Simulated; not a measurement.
# TaMo15S32 (charge −1): single-point calculation (part 1 of 2)

System: TaMo15S32 (defect cell, 48 atoms in the cell, total charge −1).
Method: DFT PBE, scalar-relativistic, plane waves, PAW, spin-polarised.

The structure derives from a Materials Project entry.

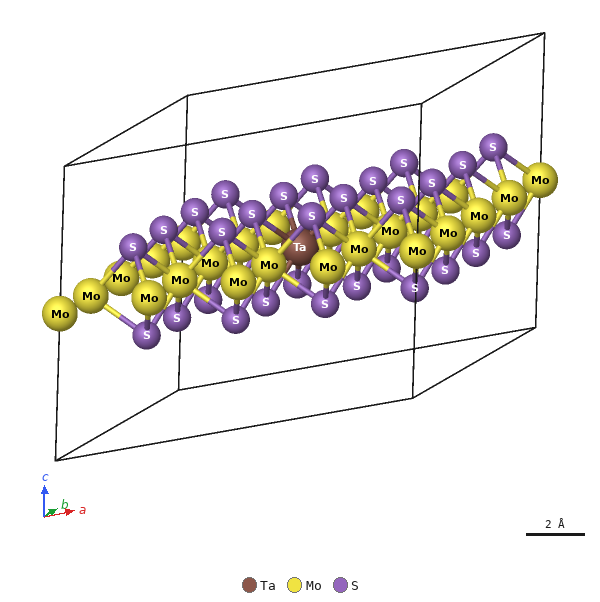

Fig. 1: The input geometry (ball-and-stick view of the cell of the calculation, with the vacuum cut short, seen slightly off an axis). An atom can appear more than once, as a periodic image.

## Key numbers

| quantity | value |
| --- | --- |
| outcome | converged |
| electrons treated | 416 |
| free energy | −113182.2002 eV |
| Fermi energy | 1.518 eV |
| gap on the k-point mesh | 2.03 eV |
| net moment of the cell | 0.00 μB |
| integrated absolute moment | 0.00 μB |
| largest force (length of the vector) | 0.155 eV/Å |
| hardware | 4 threads of Arm Neoverse V1, 24 GiB of memory available, shared host |
| wall time | 4.4 min (CPU time 17 min) |
| peak memory | 3.8 GiB |

Warnings of the run: some starting moments were not kept. The cell is charged and computed with a neutralising background, so its energy and pressure depend on the cell and aren't those of a real crystal. Spin–orbit coupling is left out, which matters for Ta.

## The input
```yaml
crystal:
  lattice:
    - [6.368252, 11.030136, 0.0]
    - [12.736504, 0.0, 0.0]
    - [1.592063, 2.757534, -17.3346]
  atoms:
    - { symbol: Ta, position: [0.4998826781, 0.4998606673, 0.0001751144], spin: 0.2 }
    - { symbol: Mo, position: [0.7517460419, 0.4994453206, 0.0001470514] }
    - { symbol: Mo, position: [0.7517119508, 0.2485090625, 0.0001245419] }
    - { symbol: Mo, position: [-9.05056e-05, -1.0966e-06, 9.03951e-05] }
    - { symbol: Mo, position: [0.2497663752, 0.0003389395, 8.48056e-05] }
    - { symbol: Mo, position: [0.4999031899, -0.0001480968, 6.43913e-05] }
    - { symbol: Mo, position: [0.7497816064, 0.0001935015, 6.5521e-05] }
    - { symbol: Mo, position: [0.2484087311, 0.7518345786, 0.0001207516] }
    - { symbol: Mo, position: [0.4995467215, 0.7516399787, 0.0001462355] }
    - { symbol: Mo, position: [0.7498578772, 0.7496006307, 9.51675e-05] }
    - { symbol: Mo, position: [4.63e-06, 0.4997543369, 0.0001112833] }
    - { symbol: Mo, position: [0.2484539685, 0.4994877063, 0.0001121458] }
    - { symbol: Mo, position: [0.0005323951, 0.2495420607, 9.81364e-05] }
    - { symbol: Mo, position: [0.2498041261, 0.2495793048, 7.07865e-05] }
    - { symbol: Mo, position: [0.499524251, 0.2484036258, 8.50646e-05] }
    - { symbol: Mo, position: [0.000340855, 0.7497286193, 9.31187e-05] }
    - { symbol: S, position: [0.6925139372, 0.4149279868, 0.9096064494], spin: 0.2 }
    - { symbol: S, position: [0.9399383453, 0.4162556749, 0.9102522706] }
    - { symbol: S, position: [0.939893179, 0.1659665245, 0.9102146846] }
    - { symbol: S, position: [0.1883646711, 0.9175204181, 0.9102079339] }
    - { symbol: S, position: [0.4389520491, 0.9172357957, 0.9101869344] }
    - { symbol: S, position: [0.6892112578, 0.9164020748, 0.9102107776] }
    - { symbol: S, position: [0.9390145121, 0.9165456299, 0.9102345784] }
    - { symbol: S, position: [0.4374650591, 0.669902833, 0.909657164], spin: 0.2 }
    - { symbol: S, position: [0.6890239698, 0.6664361568, 0.9103443932] }
    - { symbol: S, position: [0.9390938223, 0.6665387282, 0.9102652857] }
    - { symbol: S, position: [0.1884214645, 0.4162983912, 0.9101835801] }
    - { symbol: S, position: [0.4374805903, 0.4148816238, 0.9096145667], spin: 0.2 }
    - { symbol: S, position: [0.1892237675, 0.1664628148, 0.9099626865] }
    - { symbol: S, position: [0.439000635, 0.1657833515, 0.9101400371] }
    - { symbol: S, position: [0.6890414355, 0.1665973933, 0.9103238664] }
    - { symbol: S, position: [0.189101131, 0.6666032701, 0.9103263289] }
    - { symbol: S, position: [0.8950482095, 0.4162171602, 0.0899896938] }
    - { symbol: S, position: [0.1435117834, 0.4162308811, 0.0899882247] }
    - { symbol: S, position: [0.1441995105, 0.1664621582, 0.0901871133] }
    - { symbol: S, position: [0.3939684579, 0.9173900421, 0.0900070013] }
    - { symbol: S, position: [0.6442432237, 0.9164586291, 0.0899153084] }
    - { symbol: S, position: [0.8940505504, 0.9165585492, 0.0899221659] }
    - { symbol: S, position: [0.1433689391, 0.9176077128, 0.0899858252] }
    - { symbol: S, position: [0.6441682811, 0.666488367, 0.0899264532] }
    - { symbol: S, position: [0.8941773084, 0.6665849814, 0.0899280636] }
    - { symbol: S, position: [0.1441721276, 0.666612149, 0.0898817965] }
    - { symbol: S, position: [0.3921869932, 0.4147868101, 0.0906461187], spin: 0.2 }
    - { symbol: S, position: [0.6473207906, 0.4148778479, 0.0907450174], spin: 0.2 }
    - { symbol: S, position: [0.3940521169, 0.1657326201, 0.0899813968] }
    - { symbol: S, position: [0.6441650081, 0.1665148973, 0.0898457163] }
    - { symbol: S, position: [0.8949872067, 0.1659184691, 0.0899988175] }
    - { symbol: S, position: [0.3921561735, 0.669966939, 0.0906916607], spin: 0.2 }
magnetization:
  spin_polarized: true
total_charge: -1
basis:
  ecutwfc: 420
  fft_grid_basis: typed
kpoints:
  mp_grid: { grid: [1, 1, 1] }
hamiltonian:
  xc: pbe
  pseudopotentials: { kind: paw }
scf:
  occupations: { method: gaussian, width: 0.05 }
output:
  forces: true
  stress: false
  eigenvalues: true
  bader: true
  write_density: true
  volumetric_format: npy
  populations: true
```

Launched with:
```bash
dft run input.yaml --threads 4 --pin off --max-ram 10240MiB --backend cpu --events-out ev --progress --plain --runs-dir out
```

## Output
```
Engine: dft, aarch64-unknown-linux-gnu
Pseudopotentials: kind: paw
Pseudopotential: Ta, paw, valence charge 13, recommended cutoff 420 eV (normal), Ta.paw
Pseudopotential: Mo, paw, valence charge 14, recommended cutoff 420 eV (normal), Mo.paw
Pseudopotential: S, paw, valence charge 6, recommended cutoff 420 eV (normal), S.paw
Functional definition: PBE
  parameter kappa = 0.804
  parameter beta = 0.06672455060314922
  exchange = pbe_x(kappa = kappa, mu = beta*pi^2/3)
  correlation = pbe_c(beta = beta)
Crystal: 48 atoms, lattice volume = 2435.258 Å³
Basis set: ecut = 420 eV, 47663 PW (Γ), exchange–correlation on 180×180×240 points (8 copies of the dense FFT grid, shifted against one another)
Bands: 257, of which v1, the nominal top of the filled ones, is band 208 counted from 1 (207 counted from 0)
Symmetry: 1 space group operations
Space group: P1 (ITA 1), of the structure as read, at distance tolerance 1.3e-4 Å
Magnetic group: BNS 1.1 (UNI 1), of the structure as read, at distance tolerance 1.3e-4 Å
k-points: 1
Non-local potential: Ta, projectors of the file, l = 0: 3, l = 1: 2, l = 2: 2, l = 3: 1
Non-local potential: Mo, projectors of the file, l = 0: 3, l = 1: 2, l = 2: 2, l = 3: 1
Non-local potential: S, projectors of the file, l = 0: 2, l = 1: 2, l = 2: 2
PAW form: soft (Blöchl's): semilocal exchange-correlation on the pseudo side does not see the compensation charge
PAW one-centre angular grid: Ta, 590 points (default); XC on 64 Gauss nodes
PAW one-centre angular grid: Mo, 590 points (default); XC on 64 Gauss nodes
PAW one-centre angular grid: S, 110 points (default); XC on 64 Gauss nodes
Initial density: superposition of atomic densities (neutral atoms scaled as one to the charged cell's electrons: chi_scale 0, normalization atom)
Starting moments: Σ|m| = 1.4 μB on 7 of 48 sites
Initial wavefunctions: pseudopotential atomic-orbital guess
Functional: x = pbe(κ = 0.804, μ = 0.2195149727645171), c = pbe(β = 0.06672455060314922)
SCF iter   1: F=—  HF=-113201.112045 eV  |F-HF|=—  |Δ(HF+E_count)|=         —  Δρ=2.75e-2 (↑2.72e-2 ↓2.75e-2)  dr2=1.22e2  dr2_m=4.54e-2  M=0.000 μB ∫|m|=0.143 μB  β_m=0.30  ethr=3.10e-3  ⟨swp⟩=8.0  Hψ=2363  notcnv=0
Mixer restart at iter 1: flushing history
preconditioner: auto → Resta (q_TF=auto, 2.032 Å⁻¹)  ε∞=3.2  [insulator: Δε(μ)=1.984 eV  Ē_g=8.697 eV  σ=0.050 eV  W_gap=1.00  n_scr=342 (ndim 8)  ℏωp=12.8 eV  f_vac=0.607  D(μ)=0.00/eV (n_scr^D=0)  ε∞_Penn≈3.2  vacuum switching on, ρ_ref=5.5e-3 e/Å³]
spin=Collinear: Resta preconditioning applied to the charge; magnetization (m = ρ↑ − ρ↓) channel mixes plain (no charge-response kernel on spin).
SCF iter   2: F=—  HF=-113183.080377 eV  |F-HF|=—  |Δ(HF+E_count)|=    1.80e1  Δρ=9.76e-3 (↑9.75e-3 ↓9.76e-3)  dr2=9.63e0  dr2_m=2.28e-2  M=0.000 μB ∫|m|=0.220 μB  β_m=0.32  ethr=3.10e-3  ⟨swp⟩=3.5  Hψ=1081  notcnv=0  defer=62
SCF iter   3: F=—  HF=-113182.207554 eV  |F-HF|=—  |Δ(HF+E_count)|=   8.73e-1  Δρ=6.36e-3 (↑6.22e-3 ↓6.36e-3)  dr2=3.49e0  dr2_m=1.04e-2  M=0.000 μB ∫|m|=0.160 μB  β_m=0.56  ethr=2.31e-3  ⟨swp⟩=2.5  Hψ=747  notcnv=0  defer=62
SCF iter   4: F=—  HF=-113182.545448 eV  |F-HF|=—  |Δ(HF+E_count)|=   3.38e-1  Δρ=3.51e-3 (↑3.50e-3 ↓3.51e-3)  dr2=4.03e0  dr2_m=6.44e-4  M=0.000 μB ∫|m|=0.056 μB  β_m=0.44  ethr=8.40e-4  ⟨swp⟩=3.0  Hψ=815  notcnv=0  defer=62
SCF iter   5: F=—  HF=-113182.208796 eV  |F-HF|=—  |Δ(HF+E_count)|=   3.37e-1  Δρ=1.24e-3 (↑1.23e-3 ↓1.24e-3)  dr2=1.64e-1  dr2_m=2.97e-4  M=0.000 μB ∫|m|=0.034 μB  β_m=0.53  ethr=8.40e-4  ⟨swp⟩=3.0  Hψ=666  notcnv=0  defer=62
SCF iter   6: F=—  HF=-113182.200108 eV  |F-HF|=—  |Δ(HF+E_count)|=   8.69e-3  Δρ=3.41e-4 (↑3.41e-4 ↓3.37e-4)  dr2=2.31e-2  dr2_m=1.36e-5  M=0.000 μB ∫|m|=0.012 μB  β_m=0.52  ethr=3.95e-5  ⟨swp⟩=2.0  Hψ=838  notcnv=0  defer=62
SCF iter   7: F=—  HF=-113182.199814 eV  |F-HF|=—  |Δ(HF+E_count)|=   2.94e-4  Δρ=2.20e-4 (↑2.20e-4 ↓2.15e-4)  dr2=1.14e-2  dr2_m=2.35e-6  M=0.000 μB ∫|m|=0.005 μB  β_m=0.46  ethr=5.54e-6  ⟨swp⟩=2.0  Hψ=712  notcnv=0  defer=62
SCF iter   8: F=—  HF=-113182.199457 eV  |F-HF|=—  |Δ(HF+E_count)|=   3.57e-4  Δρ=1.00e-4 (↑1.00e-4 ↓9.73e-5)  dr2=1.49e-3  dr2_m=1.50e-6  M=0.000 μB ∫|m|=0.004 μB  β_m=0.51  ethr=2.74e-6  ⟨swp⟩=2.0  Hψ=637  notcnv=0  defer=62
SCF iter   9: F=—  HF=-113182.200107 eV  |F-HF|=—  |Δ(HF+E_count)|=   6.51e-4  Δρ=4.15e-5 (↑3.96e-5 ↓4.15e-5)  dr2=2.44e-4  dr2_m=2.59e-7  M=0.000 μB ∫|m|=0.002 μB  β_m=0.62  ethr=3.57e-7  ⟨swp⟩=2.0  Hψ=714  notcnv=0  defer=62
SCF iter  10: F=—  HF=-113182.200189 eV  |F-HF|=—  |Δ(HF+E_count)|=   8.16e-5  Δρ=1.15e-5 (↑1.08e-5 ↓1.15e-5)  dr2=3.13e-5  dr2_m=6.91e-8  M=0.000 μB ∫|m|=0.001 μB  β_m=0.67  ethr=5.87e-8  ⟨swp⟩=2.0  Hψ=747  notcnv=0  defer=62
SCF iter  11: F=—  HF=-113182.200195 eV  |F-HF|=—  |Δ(HF+E_count)|=   6.02e-6  Δρ=1.38e-5 (↑1.37e-5 ↓1.38e-5)  dr2=7.61e-5  dr2_m=1.81e-8  M=0.000 μB ∫|m|=0.000 μB  β_m=0.67  ethr=7.52e-9  ⟨swp⟩=2.0  Hψ=736  notcnv=0  defer=62
SCF iter  12: F=—  HF=-113182.200189 eV  |F-HF|=—  |Δ(HF+E_count)|=   5.64e-6  Δρ=5.46e-6 (↑5.46e-6 ↓5.19e-6)  dr2=7.02e-6  dr2_m=9.52e-9  M=0.000 μB ∫|m|=0.000 μB  β_m=0.63  ethr=7.52e-9  ⟨swp⟩=2.0  Hψ=708  notcnv=0  defer=62
SCF iter  13: F=—  HF=-113182.200189 eV  |F-HF|=—  |Δ(HF+E_count)|=   1.74e-7  Δρ=2.24e-6 (↑2.24e-6 ↓2.17e-6)  dr2=1.64e-6  dr2_m=1.84e-9  M=0.000 μB ∫|m|=0.000 μB  β_m=0.58  ethr=1.69e-9  ⟨swp⟩=2.0  Hψ=744  notcnv=0  defer=62
SCF iter  14: F=—  HF=-113182.200189 eV  |F-HF|=—  |Δ(HF+E_count)|=   2.18e-8  Δρ=1.43e-6 (↑1.43e-6 ↓1.35e-6)  dr2=5.23e-7  dr2_m=2.95e-10  M=0.000 μB ∫|m|=0.000 μB  β_m=0.49  ethr=3.93e-10  ⟨swp⟩=2.0  Hψ=705  notcnv=0  defer=62
SCF iter  15: F=-113182.200189 eV  HF=-113182.200189 eV  |F-HF|=2.03e-8  |Δ(HF+E_count)|=   4.02e-8  Δρ=5.23e-7 (↑4.73e-7 ↓5.23e-7)  dr2=4.40e-8  dr2_m=1.21e-10  M=0.000 μB ∫|m|=0.000 μB  ethr=2.40e-11  ⟨swp⟩=13.0  Hψ=2633  notcnv=0
SCF 1 converged in 15 iterations: F = -113182.200189 eV  dr2 = 4.40e-8
  greatest PAW one-centre occupation: 0.999 electrons in one spin orbital (limit 2), on the Ta atom at site 0 (counted from 0), in its partial waves of l = 0
```

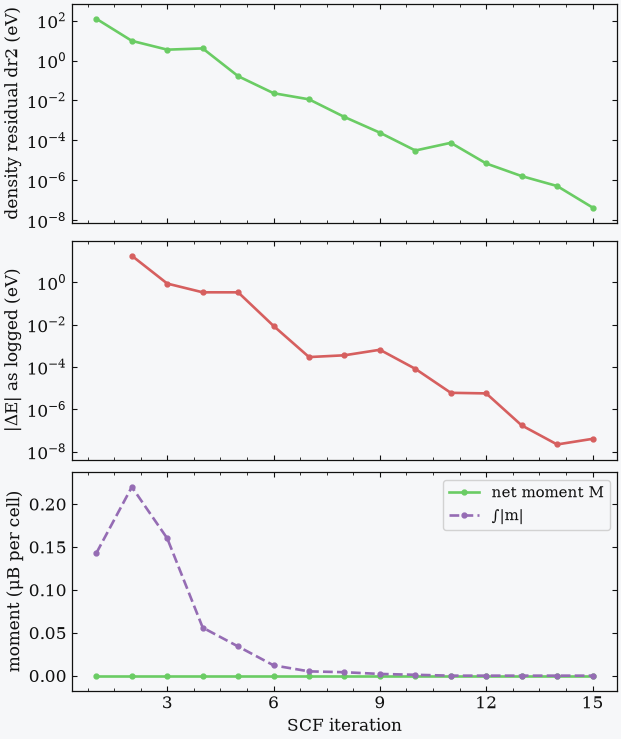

Fig. 2: Convergence of the self-consistent field: density residual dr2, size of the energy change and magnetic moment against the SCF iteration. The residual comes down, with one marked jump up, by a factor of about 2.5, at step 11. The net moment stays at 0.0 μB per cell, and ∫|m| falls to zero.

```
iteration 15: the least curvature of the free energy that was read at this close is 0.526 (0.628 in the run's own bands): not negative
WARN: the starting moments were not kept: the SCF closed with an absolute magnetisation of 5.6e-5 μB, where they sum to 1.4 μB in size (7 sites). That is at most 0.1 of that sum. Measured as dr2_m measures the in/out step, that magnetisation stands 3.4e-11 eV from none, at or under the dr2_threshold of 1.0e-7 eV: it is no larger than a step whose dr2_m would equal this threshold. The system may hold no moment; this SCF shows only that its start led to no more than that. To try another start: raise the starting moments (crystal.atoms[].spin, magnetization.per_species, magnetization.initial_magnetization, or on a non-collinear deck that types none of these the spinor_matrix: blocks that start its atoms; where the total moment is fixed, keep their sum and leave initial_magnetization as it is; typed ones take the place of any that the run laid by itself, positive ones on a crystal's lanthanoids without a Hubbard term where scf.initial_density.shell_occupations: [] is typed) or, if the notice of its spin-set hold's release reads "site moments contracting" or "site moments show no strong build", lengthen the hold (scf.mixing.spin_hold: { on: { confirm: 4 } }). Each may lead to a state that holds a moment. A second SCF, from the converged charge density, with the starting moments and any scf.initial_density.shell_occupations laid on it anew, would have followed, and was not run: the deck does not ask for one (magnetization.retry_lost_moments is false, the default). To let it run, set magnetization.retry_lost_moments: true and run the deck again, where that key's refused combinations let it; where memory then withholds it, that run's warning says so.
SCF converged after 15 iterations
Magnetization: 0.0000 μB (208.0000 up, 208.0000 down)
Absolute magnetization: 0.0001 μB (∫|ρ↑−ρ↓|, with the PAW one-centre terms)
Spin contamination: 0.0000 ħ² per cell (⟨S²⟩ above its minimum at these occupations)
Per-site moments (μB) at R_I (Å): [(-5.046896067346002e-7, 1.0087191722749203), (7.616759230323289e-7, 0.9907275227564876), (5.339870968789287e-7, 0.9908078261530866), (4.874687241354182e-7, 0.9915657137670771), (2.854403275469756e-6, 0.9931781872144045), (4.936735108060769e-7, 0.9914815713874708), (2.108126593773495e-6, 0.9923730198519756), (7.598925157814947e-7, 0.9907861789936695), (7.137619602897837e-7, 0.9906900598841116), (2.0526314615540656e-6, 0.9926349827746133), (3.4150047399582297e-7, 0.9916286818743055), (6.442908142864023e-7, 0.9907693194983244), (3.064120056787637e-6, 0.9933454090591081), (3.0037927484048147e-6, 0.9934837486687972), (8.622672233080577e-7, 0.990650527027747), (1.9542631477769553e-6, 0.9922632440123891), (-4.086482694519265e-7, 0.9961419162385471), (-5.654298191400876e-7, 0.9908160362764475), (-5.379195724347861e-7, 0.9908343976235705), (-5.556459954807417e-7, 0.9907861789936695), (-5.538109888322222e-7, 0.9906900598841116), (-6.922082163966171e-7, 0.9944693507780145), (-6.78682932067425e-7, 0.994183693147434), (-4.3826853093374337e-7, 0.9959759471052073), (-5.906467897929293e-7, 0.9926349827746133), (-6.602197268906713e-7, 0.9941908154578546), (-5.490385718339626e-7, 0.9909221362240883), (-4.364812272367136e-7, 0.9960060302045003), (-8.94690842844069e-7, 0.9932723590636948), (-5.870689405976615e-7, 0.9907419852182581), (-5.849997509188939e-7, 0.9924810823819407), (-5.663368749497698e-7, 0.9923012504350506), (-5.659240840876807e-7, 0.9907275227564876), (-5.494695668898187e-7, 0.9907693194983244), (-8.959633677648725e-7, 0.9931781872144045), (-5.542353571908392e-7, 0.9907664654725389), (-6.891471979058742e-7, 0.9943708586888406), (-6.813770142718168e-7, 0.9941564494968688), (-5.534920597593613e-7, 0.9908669206263434), (-5.901125566576005e-7, 0.9926879826470869), (-6.649110744691067e-7, 0.9942023413084822), (-5.637494032334808e-7, 0.9922632440123891), (-4.349966695397968e-7, 0.9960562080610132), (-4.077558654692088e-7, 0.9962682628882967), (-5.860634994265846e-7, 0.990650527027747), (-5.898666034284732e-7, 0.9923730198519756), (-5.421454477566503e-7, 0.9908078261530866), (-4.3598252487669187e-7, 0.9963021570438861)]
Free energy (F): -113182.200189 eV
Harris-Foulkes:  -113182.200189 eV  (|F-HF|=2.03e-8)
Internal energy: -113182.200189 eV  (E = F + TS)
E sigma→0 (E₀):  -113182.200189 eV
Fermi energy:    1.518369 eV
--- Per-component energies (eV) ---
  E_band       = -6578.168375
  E_kinetic    = 10424.110889
  E_local      = -207441.170457  (includes V_loc(G=0)·N_el)
  E_nonlocal   = 3059.555976
  E_hartree    = 98132.223597
  E_xc         = -6095.927686
  E_vxc        = -6460.875016  (∫ρ·V_xc dr)
  E_paw        = -75621.058515  (= ΣΔE_a)
  E_vpaw       = -2424.201467  (= ΣTr[D̂ρ^β])
  E_aug_tail   = 0.000759  (compensation charges beyond the density's cutoff)
  E_ewald      = 64360.065247
  E_smearing   = -0.000000  (= −TS)
  E_closure    = -0.000000  (closes the sum)
  E_deformation_potential = -6.016705  (in the stress; not in F)
  Σ components = -113182.200189   (vs F -113182.200189, Δ=0.00e0)
```
